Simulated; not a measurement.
# SrWO₄ splits light in two

SrWO₄ (space group I4₁/a, No. 88); a = 5.405 Å and c = 11.837 Å. The program computed the response with LDA, for independent particles, on a mesh of 6 × 6 × 6 k-points with the bands interpolated in between.

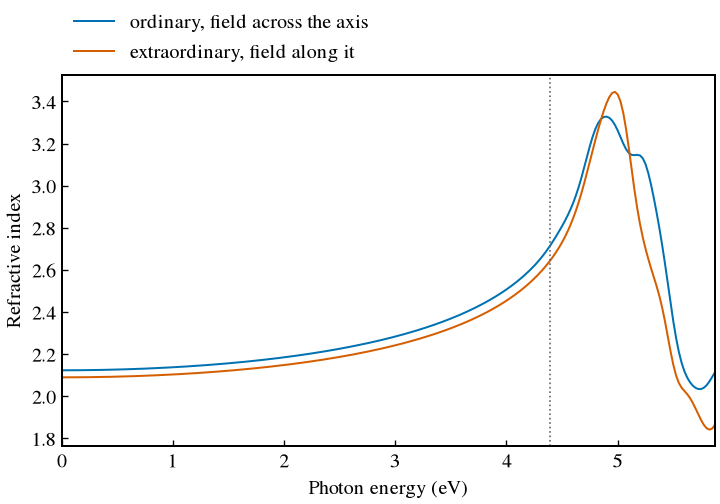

```
photon energy (eV)  ordinary  extraordinary  difference
                 0     2.123          2.090      −0.033
                 1     2.138          2.103      −0.035
                 2     2.185          2.148      −0.037
                 3     2.283          2.242      −0.041
                 4     2.507          2.454      −0.053
```

In this calculation the crystal is optically negative below the gap: light polarised along the optic axis sees the lower index, and the difference far below the gap is −0.033. At 4.3 eV, just below the smallest vertical gap of 4.39 eV, it is −0.064. The dotted line marks that gap. Local fields are left out. They act differently on the two directions and can change the difference.

Excitons, which would raise the index near the gap, are left out. Since LDA tends to underestimate gaps, a measured index is probably lower. Spin–orbit coupling, sizeable for W, isn't included.

Measured cost: 97 s on 4 threads of Arm Neoverse V2, shared host (SCF, optical response and bands, LDA, SrWO4, 12 atoms, k-mesh 5×5×5, cutoff 420 eV, dense mesh 6×6×6).
